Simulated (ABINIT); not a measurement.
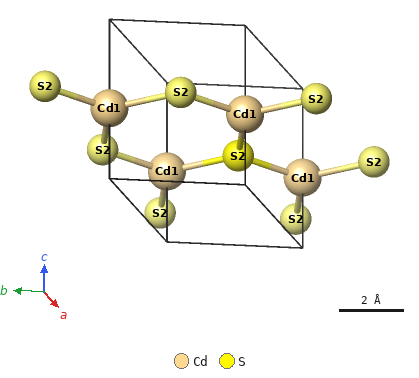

**Figure 1.** The input geometry (ball-and-stick view of the cell of the calculation, seen at an oblique angle; neighbours outside the cell are drawn fainter; atoms are numbered from 1 in the order of the input). An atom can appear more than once, as a periodic image. Near neighbours in the periodic cell (some may lie outside the picture): Cd has 3 S at 2.46 Å; S has 3 Cd at 2.46 Å.

Dielectric calculation, with input and output: CdS (part 1 of 3)

- system: CdS (P3m1, 2 atoms in the cell)
- method: Kohn-Sham DFT of a periodic cell, PBE, PseudoDojo NC SR PBE v0.4.1 standard, no spin polarisation (ABINIT 10.8.3)

The structure derives from a Materials Project entry.

### Log
```
.Version 10.8.3 of ABINIT
 DATASET    1 : space group P3 m 1 (#156); Bravais hP (primitive hexag.)
================================================================================
 Values of the parameters that define the memory need for DATASET  1.
     intxc =       0    ionmov =       0      iscf =       7    lmnmax =       6
     lnmax =       6     mgfft =      72  mpssoang =       3    mqgrid =    3349
     natom =       2  nloc_mem =       1    nspden =       1   nspinor =       1
    nsppol =       1      nsym =       6    n1xccc =    2501    ntypat =       2
    occopt =       1   xclevel =       2
       mpw =        9196          nfft =      180000          nkpt =          10
================================================================================
================================================================================

 DATASET    2 : space group P3 m 1 (#156); Bravais hP (primitive hexag.)
================================================================================
 Values of the parameters that define the memory need for DATASET  2 (RF).
     intxc =       0      iscf =      -3    lmnmax =       6     lnmax =       6
     mgfft =      72  mpssoang =       3    mqgrid =    3349     natom =       2
  nloc_mem =       1    nspden =       1   nspinor =       1    nsppol =       1
      nsym =       6    n1xccc =    2501    ntypat =       2    occopt =       1
   xclevel =       2
      nfft =      180000          nkpt =          32
================================================================================
================================================================================

 DATASET    3 : space group P3 m 1 (#156); Bravais hP (primitive hexag.)
================================================================================
 Values of the parameters that define the memory need for DATASET  3 (RF).
     intxc =       0      iscf =       7    lmnmax =       6     lnmax =       6
     mgfft =      72  mpssoang =       3    mqgrid =    3349     natom =       2
  nloc_mem =       1    nspden =       1   nspinor =       1    nsppol =       1
      nsym =       6    n1xccc =    2501    ntypat =       2    occopt =       1
   xclevel =       2
      nfft =      180000          nkpt =          32
================================================================================
================================================================================

--------------------------------------------------------------------------------
------------- Echo of variables that govern the present computation ------------
--------------------------------------------------------------------------------
 -outvars: echo values of preprocessed input variables --------
            acell      8.0524434968E+00  8.0524434968E+00  1.0968297244E+01 Bohr
              amu      1.12411000E+02  3.20660000E+01
           diemac      6.00000000E+00
             ecut      4.60000000E+01 Hartree
           getddk1          0
           getddk2          0
           getddk3          2
           getwfk1          0
           getwfk2          1
           getwfk3          1
             iscf1          7
             iscf2         -3
             iscf3          7
              ixc          11
           jdtset        1    2    3
           kptopt1          1
           kptopt2          2
           kptopt3          2
         kptrlatt        4    0    0      0    4    0      0    0    4
          kptrlen      3.22097740E+01
            natom           2
            nband1         13
            nband2         13
            nband3         13
           ndtset           3
            ngfft          50      50      72
             nkpt1         10
             nkpt2         32
             nkpt3         32
             nqpt1          0
             nqpt2          1
             nqpt3          1
            nstep          80
             nsym           6
           ntypat           2
        optdriver1          0
        optdriver2          1
        optdriver3          1
           prtden           0
        prtebands           0
           prteig           0
            prtwf1          1
            prtwf2          1
            prtwf3          0
           rfelfd1          0
           rfelfd2          2
           rfelfd3          3
            rprim      1.0000000000E+00  0.0000000000E+00  0.0000000000E+00
                      -5.0000000000E-01  8.6602540380E-01  0.0000000000E+00
                       0.0000000000E+00  0.0000000000E+00  1.0000000000E+00
           shiftk      0.00000000E+00  0.00000000E+00  5.00000000E-01
          spgroup         156
           tolvrs1     1.00000000E-15
           tolvrs2     0.00000000E+00
           tolvrs3     1.00000000E-10
           tolwfr1     0.00000000E+00
           tolwfr2     1.00000000E-18
           tolwfr3     0.00000000E+00
            typat      1  2
           xangst      0.0000000000E+00  0.0000000000E+00  2.5694604628E+00
                       2.1305847939E+00  1.2300937043E+00  2.5207992056E+00
            xcart      0.0000000000E+00  0.0000000000E+00  4.8555765661E+00
                       4.0262217484E+00  2.3245402103E+00  4.7636201169E+00
             xred      0.0000000000E+00  0.0000000000E+00  4.4269192000E-01
                       6.6666666667E-01  3.3333333333E-01  4.3430808000E-01
            znucl       48.00000   16.00000

================================================================================

 chkinp: Checking input parameters for consistency, jdtset=   1.

 chkinp: Checking input parameters for consistency, jdtset=   2.

 chkinp: Checking input parameters for consistency, jdtset=   3.

================================================================================
== DATASET  1 ==================================================================

--- !DatasetInfo
iteration_state: {dtset: 1, }
dimensions: {natom: 2, nkpt: 10, mband: 13, nsppol: 1, nspinor: 1, nspden: 1, mpw: 9196, }
cutoff_energies: {ecut:  46.0, pawecutdg:  -1.0, }
electrons: {nelect:   2.60000000E+01, charge:   0.00000000E+00, occopt:   1.00000000E+00, tsmear:   1.00000000E-02, }
meta: {optdriver: 0, ionmov: 0, optcell: 0, iscf: 7, paral_kgb: 0, }
...

 Exchange-correlation functional for the present dataset will be:
  GGA: Perdew-Burke-Ernzerhof functional - ixc=11
  J.P.Perdew, K.Burke, M.Ernzerhof, PRL 77, 3865 (1996)

 Real(R)+Recip(G) space primitive vectors, cartesian coordinates (Bohr,Bohr^-1):
 R(1)=  8.0524435  0.0000000  0.0000000  G(1)=  0.1241859  0.0716988  0.0000000
 R(2)= -4.0262217  6.9736206  0.0000000  G(2)=  0.0000000  0.1433975  0.0000000
 R(3)=  0.0000000  0.0000000 10.9682972  G(3)=  0.0000000  0.0000000  0.0911719
 Unit cell volume ucvol=  6.1592129E+02 bohr^3
 Angles (23,13,12)=  9.00000000E+01  9.00000000E+01  1.20000000E+02 degrees

 getcut: wavevector=  0.0000  0.0000  0.0000  ngfft=  50  50  72
         ecut(hartree)=     46.000   => boxcut(ratio)=   2.03430

--- Pseudopotential description ------------------------------------------------
- pspini: atom type   1  psp file is ./Cd.upf
  48.00000  20.00000  171031                  znucl, zion, pspdat
12 -101130 2 -1 1368                          pspcod,pspxc,lmax,lloc,mmax
     nproj     2     2     2

- pspini: atom type   2  psp file is ./S.upf
  16.00000   6.00000  171031                  znucl, zion, pspdat
12 -101130 2 -1 1146                          pspcod,pspxc,lmax,lloc,mmax
     nproj     2     2     2

   8.36751541E+02                                ecore*ucvol(ha*bohr**3)
--------------------------------------------------------------------------------

================================================================================

--- !BeginCycle
iteration_state: {dtset: 1, }
solver: {iscf: 7, nstep: 80, nline: 4, wfoptalg: 0, }
tolerances: {tolvrs: 1.00E-15, }
...

     iter   Etot(hartree)      deltaE(h)  residm     vres2
 ETOT  1  -175.89083296985    -1.759E+02 1.507E+00 4.954E+04
 ETOT  2  -177.38365492528    -1.493E+00 5.683E-01 8.398E+04
 ETOT  3  -185.07495158763    -7.691E+00 2.336E-01 1.258E+04
 ETOT  4  -186.03297462656    -9.580E-01 5.765E-02 4.568E+03
 ETOT  5  -186.09156738041    -5.859E-02 1.684E-02 3.968E+03
 ETOT  6  -186.17201168892    -8.044E-02 2.767E-04 2.877E+03
 ETOT  7  -186.29754316399    -1.255E-01 2.502E-03 1.254E+03
 ETOT  8  -186.33998661210    -4.244E-02 4.581E-04 7.294E+02
 ETOT  9  -186.38795792654    -4.797E-02 1.238E-03 1.326E+02
 ETOT 10  -186.39859469768    -1.064E-02 5.678E-04 2.501E+00
 ETOT 11  -186.39876922613    -1.745E-04 2.873E-05 7.035E-01
 ETOT 12  -186.39876962783    -4.017E-07 4.534E-07 6.353E-01
 ETOT 13  -186.39881462804    -4.500E-05 2.652E-06 3.331E-03
 ETOT 14  -186.39881153661     3.091E-06 3.003E-07 4.608E-02
 ETOT 15  -186.39881506286    -3.526E-06 1.989E-07 7.235E-04
 ETOT 16  -186.39881512230    -5.944E-08 1.236E-08 5.460E-05
 ETOT 17  -186.39881512700    -4.699E-09 1.086E-08 1.692E-06
 ETOT 18  -186.39881512729    -2.857E-10 1.276E-09 1.616E-07
 ETOT 19  -186.39881512735    -6.278E-11 9.688E-10 1.544E-08
 ETOT 20  -186.39881512736    -1.134E-11 1.333E-10 1.649E-09
 ETOT 21  -186.39881512737    -7.987E-12 9.424E-11 1.154E-10
 ETOT 22  -186.39881512739    -1.779E-11 1.422E-11 2.183E-11
 ETOT 23  -186.39881512738     9.607E-12 9.454E-12 4.907E-12
 ETOT 24  -186.39881512738    -1.563E-12 1.490E-12 9.450E-13
 ETOT 25  -186.39881512737     3.666E-12 9.466E-13 2.576E-13
 ETOT 26  -186.39881512736     9.607E-12 1.525E-13 3.457E-14
 ETOT 27  -186.39881512736     5.201E-12 9.561E-14 4.767E-14
 ETOT 28  -186.39881512736     2.501E-12 1.583E-14 3.997E-16

 At SCF step   28       vres2   =  4.00E-16 < tolvrs=  1.00E-15 =>converged.

 Cartesian components of stress tensor (hartree/bohr^3)
  sigma(1 1)=  1.93595512E-05  sigma(3 2)=  0.00000000E+00
  sigma(2 2)=  1.93595511E-05  sigma(3 1)=  0.00000000E+00
  sigma(3 3)=  9.33693074E-06  sigma(2 1)=  0.00000000E+00

--- !ResultsGS
iteration_state: {dtset: 1, }
comment   : Summary of ground state results
lattice_vectors:
- [  8.0524435,   0.0000000,   0.0000000, ]
- [ -4.0262217,   6.9736206,   0.0000000, ]
- [  0.0000000,   0.0000000,  10.9682972, ]
lattice_lengths: [   8.05244,    8.05244,   10.96830, ]
lattice_angles: [ 90.000,  90.000, 120.000, ] # degrees, (23, 13, 12)
lattice_volume:   6.1592129E+02
convergence: {deltae:  2.501E-12, res2:  3.997E-16, residm:  1.583E-14, diffor: null, }
etotal    :  -1.86398815E+02
entropy   :   0.00000000E+00
fermie    :  -1.61638001E-02
cartesian_stress_tensor: # hartree/bohr^3
- [  1.93595512E-05,   0.00000000E+00,   0.00000000E+00, ]
- [  0.00000000E+00,   1.93595511E-05,   0.00000000E+00, ]
- [  0.00000000E+00,   0.00000000E+00,   9.33693074E-06, ]
pressure_GPa:  -4.7129E-01
xred      :
- [  0.0000E+00,   0.0000E+00,   4.4269E-01, Cd]
- [  6.6667E-01,   3.3333E-01,   4.3431E-01,  S]
cartesian_forces: # hartree/bohr
- [ -5.35021743E-28,  -3.08894947E-28,  -3.85813317E-05, ]
- [  5.35021743E-28,   3.08894947E-28,   3.85813317E-05, ]
force_length_stats: {min:   3.85813317E-05, max:   3.85813317E-05, mean:   3.85813317E-05, }
...

 Integrated electronic density in atomic spheres:
 ------------------------------------------------
 Atom  Sphere_radius  Integrated_density
    1        2.00000         17.15447409
    2        2.00000          3.88386896
================================================================================

 ----iterations are completed or convergence reached----

 Mean square residual over all n,k,spin=   13.751E-17; max=  15.833E-15
 reduced coordinates (array xred) for    2 atoms
       0.000000000000      0.000000000000      0.442691920000
       0.666666666667      0.333333333333      0.434308080000
 rms dE/dt=  2.4434E-04; max dE/dt=  4.1704E-04; dE/dt below (all hartree)
    1       0.000000000000      0.000000000000      0.000417037505
    2      -0.000000000000      0.000000000000     -0.000429305522

 cartesian coordinates (angstrom) at end:
    1      0.00000000000000     0.00000000000000     2.56946046282064
    2      2.13058479385000     1.23009370428272     2.52079920555936

 cartesian forces (hartree/bohr) at end:
    1     -0.00000000000000    -0.00000000000000    -0.00003858133165
    2      0.00000000000000     0.00000000000000     0.00003858133165
 frms,max,avg= 2.2274942E-05 3.8581332E-05   0.000E+00  0.000E+00  5.592E-07 h/b
```

Cost: the ABINIT run behind this (2 atoms in its input) took 5.8 min on 4 MPI ranks of Arm Neoverse V2. The host was shared with other jobs.
